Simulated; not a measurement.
# Fe2C: one candidate structure

Aim: relax Fe2C from this start, structure listed in a database for this formula (Pnma, No. 62), and see where it ends.

Program: an electronic-structure code. Level of theory: DFT PBE, scalar-relativistic, plane waves, PAW. These are calculated values, not measurements.

### 1 The starting structure

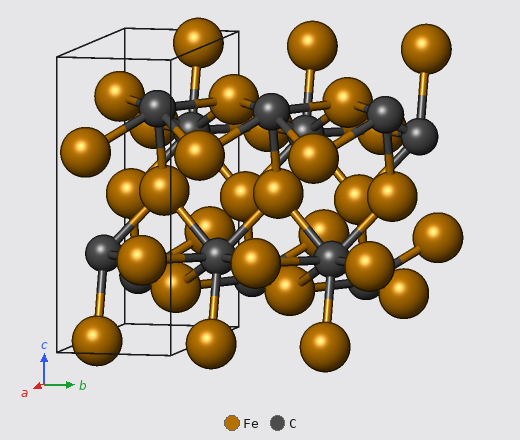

Start, viewed slightly off an axis; iron orange, carbon dark grey. 1×3×1 cells are drawn.

Coordinates:

```
Fe C
1.0
     6.17218    0.00000    0.00000
     0.00000    2.60310    0.00000
     0.00000    0.00000    6.58098
Fe C
8 4
Direct
  0.82417 0.25000 0.02511
  0.32417 0.25000 0.47489
  0.17583 0.75000 0.97489
  0.67583 0.75000 0.52511
  0.50614 0.75000 0.17965
  0.00614 0.75000 0.32035
  0.49386 0.25000 0.82035
  0.99386 0.25000 0.67965
  0.77579 0.75000 0.81138
  0.27579 0.75000 0.68862
  0.22421 0.25000 0.18862
  0.72421 0.25000 0.31138
```

### 2 Quick check of gap, pressure and forces

Contents of input.yaml:

```yaml
crystal:
  lattice:
    - [6.172183, 0.0, 0.0]
    - [0.0, 2.603103, 0.0]
    - [0.0, 0.0, 6.580982]
  atoms:
    - { symbol: Fe, position: [0.824166, 0.25, 0.025111], spin: 4.0 }
    - { symbol: Fe, position: [0.324166, 0.25, 0.474889], spin: 4.0 }
    - { symbol: Fe, position: [0.175834, 0.75, 0.974889], spin: 4.0 }
    - { symbol: Fe, position: [0.675834, 0.75, 0.525111], spin: 4.0 }
    - { symbol: Fe, position: [0.506144, 0.75, 0.17965], spin: 4.0 }
    - { symbol: Fe, position: [0.006144, 0.75, 0.32035], spin: 4.0 }
    - { symbol: Fe, position: [0.493856, 0.25, 0.82035], spin: 4.0 }
    - { symbol: Fe, position: [0.993856, 0.25, 0.67965], spin: 4.0 }
    - { symbol: C, position: [0.775789, 0.75, 0.811378] }
    - { symbol: C, position: [0.275789, 0.75, 0.688622] }
    - { symbol: C, position: [0.224211, 0.25, 0.188622] }
    - { symbol: C, position: [0.724211, 0.25, 0.311378] }
basis:
  ecutwfc: 420
kpoints:
  mp_grid: { grid: [4, 8, 4] }
hamiltonian:
  xc: pbe
scf:
  occupations: { method: gaussian, width: 0.1 }
  lower_state_search: "off"
output:
  forces: true
  stress: true
  eigenvalues: true
  populations: true
magnetization:
  spin_polarized: true
```

Run with:

```sh
dft run input.yaml --threads 4 --pin off --max-ram 10240MiB --backend cpu --events-out ev --progress --plain --runs-dir out
```

Output:

```text
Warning: RAYON_NUM_THREADS=4 ignored (pool sized by the plan → 4); use --threads N
Engine: dft, x86_64-unknown-linux-gnu
Pseudopotentials: kind: paw
Pseudopotential: Fe, paw, valence charge 16, recommended cutoff 420 eV (normal), Fe.paw
Pseudopotential: C, paw, valence charge 4, recommended cutoff 420 eV (normal), C.paw
Functional definition: PBE
  parameter kappa = 0.804
  parameter beta = 0.06672455060314922
  exchange = pbe_x(kappa = kappa, mu = beta*pi^2/3)
  correlation = pbe_c(beta = beta)
Crystal: 12 atoms, lattice volume = 105.736 Å³
Basis set: ecut = 420 eV, 2049 PW (Γ), exchange–correlation on 90×36×90 points (8 copies of the dense FFT grid, shifted against one another)
Bands: 106, of which v1, the nominal top of the filled ones, is band 72 counted from 1 (71 counted from 0)
Symmetry: 8 space group operations
Space group: Pnma (ITA 62), of the structure as read, at distance tolerance 4.7e-5 Å
Magnetic group: BNS 62.441 (UNI 539), of the structure as read, at distance tolerance 4.7e-5 Å
k-points: 45 of 128
Non-local potential: Fe, projectors of the file, l = 0: 3, l = 1: 2, l = 2: 3, l = 3: 1
Non-local potential: C, projectors of the file, l = 0: 2, l = 1: 2, l = 2: 1
PAW form: soft (Blöchl's): semilocal exchange-correlation on the pseudo side does not see the compensation charge
PAW one-centre angular grid: Fe, 590 points (default); XC on 64 Gauss nodes
PAW one-centre angular grid: C, 110 points (default); XC on 64 Gauss nodes
Initial density: superposition of atomic densities (chi_scale 0.1, normalization cell, long waves kept (reshape's long-wave potential 0.00 eV rms))
Starting moments: Σ|m| = 32 μB on 8 of 12 sites
Initial wavefunctions: pseudopotential atomic-orbital guess
Functional: x = pbe(κ = 0.804, μ = 0.2195149727645171), c = pbe(β = 0.06672455060314922)
SCF iter   1: F=—  HF=-36840.520182 eV  |F-HF|=—  |Δ(HF+E_count)|=         —  Δρ=1.43e-1 (↑1.43e-1 ↓1.25e-1)  dr2=4.50e0  dr2_m=1.65e1  M=18.418 μB ∫|m|=20.299 μB  β_m=0.30  ethr=3.10e-3  ⟨swp⟩=5.3  Hψ=30731  notcnv=0  defer=127
Mixer restart at iter 1: flushing history
preconditioner: auto → Kerker (q_TF=auto, 2.872 Å⁻¹)  [metal: Δε(μ)=0.006 eV  Ē_g=10.955 eV  σ=0.100 eV  W_gap=0.03  n_scr=44 (ndim 8)  ℏωp=32.3 eV  f_vac=0.000  D(μ)=9.30/eV (n_scr^D=116)]
spin=Collinear: Kerker preconditioning applied to the charge; magnetization (m = ρ↑ − ρ↓) channel mixes plain (no charge-response kernel on spin).
spin-set hold released at iteration 1 (the charge has settled, or the pull on large starting moments outlasts its swing): the magnetisation degrees of freedom join the quasi-Newton model from the next iteration; the mixer history was flushed
SCF iter   2: F=—  HF=-36842.190527 eV  |F-HF|=—  |Δ(HF+E_count)|=    1.67e0  Δρ=1.17e-1 (↑1.17e-1 ↓1.05e-1)  dr2=1.83e0  dr2_m=1.14e1  M=16.964 μB ∫|m|=19.084 μB  β_m=0.65  ethr=3.10e-3  ⟨swp⟩=2.0  Hψ=12473  notcnv=0  defer=1442
SCF iter   3: F=—  HF=-36848.017750 eV  |F-HF|=—  |Δ(HF+E_count)|=    5.83e0  Δρ=1.68e-1 (↑1.10e-1 ↓1.68e-1)  dr2=6.39e1  dr2_m=5.92e0  M=14.277 μB ∫|m|=16.457 μB  β_m=0.19  ethr=1.27e-3  ⟨swp⟩=3.7  Hψ=18168  notcnv=0  defer=1442  recentre
SCF iter   4: F=—  HF=-36843.978923 eV  |F-HF|=—  |Δ(HF+E_count)|=    4.04e0  Δρ=8.60e-2 (↑8.60e-2 ↓6.45e-2)  dr2=1.51e0  dr2_m=5.14e0  M=15.783 μB ∫|m|=17.866 μB  β_m=0.44  ethr=1.27e-3  ⟨swp⟩=3.0  Hψ=19788  notcnv=0  defer=1445
SCF iter   5: F=—  HF=-36845.594540 eV  |F-HF|=—  |Δ(HF+E_count)|=    1.62e0  Δρ=1.60e-2 (↑1.55e-2 ↓1.60e-2)  dr2=4.51e-1  dr2_m=1.39e-1  M=11.827 μB ∫|m|=13.855 μB  β_m=0.50  ethr=1.05e-3  ⟨swp⟩=2.2  Hψ=11276  notcnv=0  defer=1445
SCF iter   6: F=—  HF=-36845.620366 eV  |F-HF|=—  |Δ(HF+E_count)|=   2.58e-2  Δρ=1.15e-2 (↑4.92e-3 ↓1.15e-2)  dr2=6.43e-2  dr2_m=5.58e-2  M=11.541 μB ∫|m|=13.376 μB  β_m=0.75  ethr=3.13e-4  ⟨swp⟩=2.0  Hψ=11017  notcnv=0  defer=1449
SCF iter   7: F=—  HF=-36845.643906 eV  |F-HF|=—  |Δ(HF+E_count)|=   2.35e-2  Δρ=6.68e-3 (↑6.68e-3 ↓3.97e-3)  dr2=1.14e-2  dr2_m=2.54e-2  M=11.436 μB ∫|m|=13.084 μB  β_m=0.87  ethr=4.46e-5  ⟨swp⟩=1.8  Hψ=10816  notcnv=0  defer=1449
SCF iter   8: F=—  HF=-36845.655684 eV  |F-HF|=—  |Δ(HF+E_count)|=   1.18e-2  Δρ=5.07e-3 (↑5.07e-3 ↓1.60e-3)  dr2=1.57e-2  dr2_m=9.99e-3  M=11.158 μB ∫|m|=12.685 μB  β_m=0.94  ethr=7.94e-6  ⟨swp⟩=2.0  Hψ=12303  notcnv=0  defer=1449
SCF iter   9: F=—  HF=-36845.661016 eV  |F-HF|=—  |Δ(HF+E_count)|=   5.33e-3  Δρ=2.97e-3 (↑2.97e-3 ↓1.83e-3)  dr2=3.92e-3  dr2_m=4.58e-3  M=10.711 μB ∫|m|=12.097 μB  β_m=0.97  ethr=7.94e-6  ⟨swp⟩=2.3  Hψ=14523  notcnv=0  defer=1449
SCF iter  10: F=—  HF=-36845.662806 eV  |F-HF|=—  |Δ(HF+E_count)|=   1.79e-3  Δρ=1.75e-3 (↑1.42e-3 ↓1.75e-3)  dr2=8.70e-3  dr2_m=7.06e-4  M=10.850 μB ∫|m|=12.281 μB  β_m=0.98  ethr=2.72e-6  ⟨swp⟩=1.8  Hψ=10621  notcnv=0  defer=1449
SCF iter  11: F=—  HF=-36845.662630 eV  |F-HF|=—  |Δ(HF+E_count)|=   1.76e-4  Δρ=3.55e-4 (↑3.55e-4 ↓2.43e-4)  dr2=1.83e-4  dr2_m=2.64e-5  M=10.883 μB ∫|m|=12.329 μB  β_m=0.99  ethr=2.72e-6  ⟨swp⟩=1.5  Hψ=8558  notcnv=0  defer=1449
SCF iter  12: F=—  HF=-36845.662622 eV  |F-HF|=—  |Δ(HF+E_count)|=   7.51e-6  Δρ=1.42e-4 (↑8.78e-5 ↓1.42e-4)  dr2=3.55e-5  dr2_m=3.00e-6  M=10.896 μB ∫|m|=12.346 μB  β_m=0.95  ethr=1.27e-7  ⟨swp⟩=1.7  Hψ=9354  notcnv=0  defer=1449
SCF iter  13: F=—  HF=-36845.662624 eV  |F-HF|=—  |Δ(HF+E_count)|=   2.06e-6  Δρ=1.32e-4 (↑1.32e-4 ↓1.05e-4)  dr2=5.54e-5  dr2_m=1.77e-6  M=10.899 μB ∫|m|=12.350 μB  β_m=0.95  ethr=2.46e-8  ⟨swp⟩=2.0  Hψ=10743  notcnv=0  defer=1449
SCF iter  14: F=—  HF=-36845.662622 eV  |F-HF|=—  |Δ(HF+E_count)|=   2.22e-6  Δρ=7.04e-5 (↑5.87e-5 ↓7.04e-5)  dr2=1.89e-5  dr2_m=2.06e-7  M=10.902 μB ∫|m|=12.353 μB  β_m=0.74  ethr=2.46e-8  ⟨swp⟩=1.6  Hψ=8776  notcnv=0  defer=1449
SCF iter  15: F=—  HF=-36845.662621 eV  |F-HF|=—  |Δ(HF+E_count)|=   7.78e-7  Δρ=1.04e-5 (↑9.71e-6 ↓1.04e-5)  dr2=4.61e-7  dr2_m=2.74e-9  M=10.902 μB ∫|m|=12.354 μB  β_m=0.86  ethr=1.31e-8  ⟨swp⟩=1.0  Hψ=8091  notcnv=0  defer=1449
SCF iter  16: F=-36845.662621 eV  HF=-36845.662621 eV  |F-HF|=1.47e-8  |Δ(HF+E_count)|=   6.67e-9  Δρ=2.57e-6 (↑2.57e-6 ↓2.06e-6)  dr2=1.70e-8  dr2_m=4.51e-10  M=10.902 μB ∫|m|=12.354 μB  ethr=6.94e-11  ⟨swp⟩=8.5  Hψ=41456  notcnv=0
SCF 1 converged in 16 iterations: F = -36845.662621 eV  dr2 = 1.70e-8
SCF converged after 16 iterations
Magnetization: 10.9017 μB (77.4509 up, 66.5491 down)
Absolute magnetization: 12.3543 μB (∫|ρ↑−ρ↓|, with the PAW one-centre terms)
Spin contamination: 0.2087 ħ² per cell (⟨S²⟩ above its minimum at these occupations)
Per-site moments (μB) at R_I (Å): [(1.0144704670123164, 0.8000417013844795), (1.0144704670123164, 0.8000417013844794), (1.0144704670123152, 0.8000417013844795), (1.0144704670123157, 0.8000417013844795), (1.7404860164927543, 0.8511036726124251), (1.7404860164927558, 0.8511036726124251), (1.7404860164927547, 0.8511036726124254), (1.7404860164927556, 0.8511036726124251), (-0.10496346095262525, 0.8000417013844795), (-0.10496346095262571, 0.8000417013844794), (-0.10496346095262493, 0.8000417013844795), (-0.10496346095262456, 0.8000417013844795)]
Free energy (F): -36845.662621 eV
Harris-Foulkes:  -36845.662621 eV  (|F-HF|=1.47e-8)
Internal energy: -36845.612624 eV  (E = F + TS)
E sigma→0 (E₀):  -36845.637623 eV
Entropy (-TS):   -0.049998 eV (-4.166 meV/atom)
Fermi energy:    19.371020 eV
--- Per-component energies (eV) ---
  E_band       = -1473.290396
  E_kinetic    = 3179.694856
  E_local      = -16882.832595  (includes V_loc(G=0)·N_el)
  E_nonlocal   = 1830.162046
  E_hartree    = 7126.648619
  E_xc         = -1144.075492
  E_vxc        = -1465.117708  (∫ρ·V_xc dr)
  E_paw        = -11309.479151  (= ΣΔE_a)
  E_vpaw       = -2388.481513  (= ΣTr[D̂ρ^β])
  E_aug_tail   = 0.006817  (compensation charges beyond the density's cutoff)
  E_ewald      = -19645.737725
  E_smearing   = -0.049998  (= −TS)
  E_closure    = -0.000000  (closes the sum)
  Σ components = -36845.662621   (vs F -36845.662621, Δ=0.00e0)
--- Forces (eV/Å), atoms counted from 1 ---
  atom   1  Fe    -0.08312851    -0.00000000    -0.08779318
  atom   2  Fe    -0.08312851     0.00000000     0.08779318
  atom   3  Fe     0.08312851    -0.00000000     0.08779318
  atom   4  Fe     0.08312851    -0.00000000    -0.08779318
  atom   5  Fe     0.07837153    -0.00000000     0.05237269
  atom   6  Fe     0.07837153     0.00000000    -0.05237269
  atom   7  Fe    -0.07837153    -0.00000000    -0.05237269
  atom   8  Fe    -0.07837153     0.00000000     0.05237269
  atom   9  C     -0.08427325     0.00000000    -0.04237201
  atom  10  C     -0.08427325     0.00000000     0.04237201
  atom  11  C      0.08427325     0.00000000     0.04237201
  atom  12  C      0.08427325     0.00000000    -0.04237201
  max |Σ_I F_I| component: 2.78e-17 eV/Å
--- Stress (GPa, compression-positive) ---
       -2.704065       0.000000       0.000000
        0.000000      -3.262009       0.000000
        0.000000       0.000000      -3.604046
  P = ⅓ Tr σ = -3.1900 GPa (-31.900 kbar)
--- Band table (eV; the first three rows and the last of 90) ---
  k-point 0 ↑: bands = ["-68.8417", "-68.8379", "-68.8287", "-68.8277", "-68.4030", "-68.4004", "-68.3818", "-68.3816", "-35.0277", "-35.0051", "-34.9950", "-34.9736", "-34.8762", "-34.8479", "-34.8342", "-34.8304", "-34.8278", "-34.8131", "-34.8108", "-34.7993", "-34.5871", "-34.5795", "-34.5528", "-34.5397", "-34.4055", "-34.4032", "-34.4013", "-34.3726", "-34.3699", "-34.3682", "-34.2612", "-34.2528", "5.0092", "6.4264", "6.6328", "7.4402", "11.4473", "11.7361", "12.0495", "12.3346", "13.7330", "14.3113", "14.4783", "14.8752", "15.0778", "15.2476", "15.3796", "15.5230", "15.8666", "15.9686", "16.0477", "16.1481", "16.1645", "16.4232", "16.5881", "16.5980", "16.6466", "16.8330", "16.8929", "16.8978", "16.9608", "17.2574", "17.3501", "17.4489", "17.4767", "17.4823", "17.4936", "17.7133", "17.7570", "18.1031", "18.3074", "18.4957", "18.5762", "18.6727", "18.7706", "18.9301", "18.9514", "19.0392", "19.1945", "19.2876", "19.6011", "20.9843", "21.4462", "21.7646", "21.7938", "21.8219", "23.4511", "23.5609", "24.1423", "24.5218", "25.1649", "26.3170", "26.8602", "27.5640", "29.6313", "29.7435", "30.8541", "31.4729", "32.0154", "33.3657", "33.8989", "34.0929", "34.6923", "35.0720", "35.6310", "35.7161"]
  k-point 1 ↑: bands = ["-68.8409", "-68.8382", "-68.8288", "-68.8281", "-68.4026", "-68.4007", "-68.3818", "-68.3816", "-35.0256", "-35.0096", "-34.9909", "-34.9761", "-34.8848", "-34.8676", "-34.8331", "-34.8284", "-34.8132", "-34.8114", "-34.8098", "-34.7832", "-34.5817", "-34.5804", "-34.5573", "-34.5496", "-34.4048", "-34.4019", "-34.3974", "-34.3761", "-34.3696", "-34.3684", "-34.2598", "-34.2539", "5.1687", "6.1435", "6.7417", "7.3228", "11.5078", "11.9264", "12.0098", "12.6977", "13.4247", "14.0939", "14.5892", "14.8725", "15.2163", "15.3179", "15.4172", "15.5780", "15.7453", "15.9383", "16.0078", "16.0632", "16.2159", "16.2890", "16.3633", "16.6186", "16.7075", "16.7684", "16.7774", "16.9366", "17.1788", "17.2068", "17.3497", "17.3864", "17.5342", "17.5812", "17.6618", "17.7344", "17.7914", "18.2243", "18.3405", "18.4756", "18.5002", "18.5698", "18.5701", "18.9081", "18.9098", "19.0721", "19.0848", "19.1872", "19.8201", "20.8290", "21.2948", "21.6895", "21.7922", "22.5770", "23.1786", "23.6952", "24.3754", "24.4563", "24.7751", "25.9695", "26.8566", "28.1357", "29.4629", "30.2735", "30.4181", "31.2488", "32.4570", "32.8237", "34.0832", "34.3288", "34.7259", "34.9776", "35.2855", "35.7844"]
  k-point 2 ↑: bands = ["-68.8393", "-68.8393", "-68.8287", "-68.8287", "-68.4017", "-68.4017", "-68.3817", "-68.3817", "-35.0188", "-35.0188", "-34.9827", "-34.9827", "-34.8858", "-34.8858", "-34.8304", "-34.8304", "-34.8126", "-34.8126", "-34.7829", "-34.7829", "-34.5702", "-34.5702", "-34.5691", "-34.5691", "-34.4034", "-34.4034", "-34.3857", "-34.3857", "-34.3690", "-34.3690", "-34.2568", "-34.2568", "5.6020", "5.6020", "7.0228", "7.0228", "11.6888", "11.6888", "12.6981", "12.6981", "13.4548", "13.4548", "14.7869", "14.7869", "15.5089", "15.5089", "15.5134", "15.5134", "15.7193", "15.7193", "15.8918", "15.8918", "16.2786", "16.2786", "16.3316", "16.3316", "16.7261", "16.7261", "16.9044", "16.9044", "17.2376", "17.2376", "17.3451", "17.3451", "17.5450", "17.5450", "17.9491", "17.9491", "18.0783", "18.0783", "18.3328", "18.3328", "18.4778", "18.4778", "18.5577", "18.5577", "18.8854", "18.8854", "19.1437", "19.1437", "20.3368", "20.3368", "21.4231", "21.4231", "22.5145", "22.5145", "23.6988", "23.6988", "24.0294", "24.0294", "25.0575", "25.0575", "27.9691", "27.9691", "29.5563", "29.5563", "31.3217", "31.3217", "32.1337", "32.1337", "34.2076", "34.2076", "34.9645", "34.9645", "35.7947", "35.7947"]
  k-point 44 ↓: bands = ["-67.1026", "-67.1026", "-67.1026", "-67.1026", "-66.6871", "-66.6871", "-66.6871", "-66.6871", "-33.4568", "-33.4568", "-33.4568", "-33.4568", "-33.3365", "-33.3365", "-33.3365", "-33.3365", "-33.0518", "-33.0518", "-33.0518", "-33.0518", "-32.9248", "-32.9248", "-32.9248", "-32.9248", "-32.8766", "-32.8766", "-32.8766", "-32.8766", "-32.6223", "-32.6223", "-32.6223", "-32.6223", "8.2440", "8.2440", "8.2440", "8.2440", "12.3410", "12.3410", "12.3410", "12.3410", "14.2317", "14.2317", "14.2317", "14.2317", "14.5208", "14.5208", "14.5208", "14.5208", "16.7397", "16.7397", "16.7397", "16.7397", "17.5254", "17.5254", "17.5254", "17.5254", "17.7067", "17.7067", "17.7067", "17.7067", "18.6372", "18.6372", "18.6372", "18.6372", "20.0584", "20.0584", "20.0584", "20.0584", "20.4023", "20.4023", "20.4023", "20.4023", "20.7275", "20.7275", "20.7275", "20.7275", "20.9993", "20.9993", "20.9993", "20.9993", "22.1121", "22.1121", "22.1121", "22.1121", "22.9440", "22.9440", "22.9440", "22.9440", "25.9401", "25.9401", "25.9401", "25.9401", "28.1916", "28.1916", "28.1916", "28.1916", "30.0799", "30.0799", "30.0799", "30.0799", "31.9140", "31.9140", "31.9140", "31.9140", "33.9050", "33.9050"]
--- Löwdin populations: 12 sites ---
  site symbol       q [e]    m [muB]
     0     Fe     15.5755     1.0881
     1     Fe     15.5755     1.0881
     2     Fe     15.5755     1.0881
     3     Fe     15.5755     1.0881
     4     Fe     15.4623     1.8353
     5     Fe     15.4623     1.8353
     6     Fe     15.4623     1.8353
     7     Fe     15.4623     1.8353
     8      C      4.6811    -0.1604
     9      C      4.6811    -0.1604
    10      C      4.6811    -0.1604
    11      C      4.6811    -0.1604
  spilling = 0.007807 (of n_electrons = 144.000000)
```

It took 25 s on 4 threads of Intel Xeon 6975P-C (Granite Rapids), shared host; peak memory 1.1 GiB.

Per atom:

| atom | moment in the atom's sphere (μB) | Löwdin electrons |
| --- | --- | --- |
| Fe1 | 1.01 | 15.58 |
| Fe2 | 1.01 | 15.58 |
| Fe3 | 1.01 | 15.58 |
| Fe4 | 1.01 | 15.58 |
| Fe5 | 1.74 | 15.46 |
| Fe6 | 1.74 | 15.46 |
| Fe7 | 1.74 | 15.46 |
| Fe8 | 1.74 | 15.46 |
| C9 | -0.10 | 4.68 |
| C10 | -0.10 | 4.68 |
| C11 | -0.10 | 4.68 |
| C12 | -0.10 | 4.68 |

The Löwdin counts miss 1.12 of the 144 electrons, which the atomic orbitals do not span, so they are no charges.

From the probe: pressure -3.2 GPa, largest force 0.12 eV/Å, gap on this mesh none (metal). The gap decides the next run's mesh: 6×14×6 points.

[end of part 1 of 3]
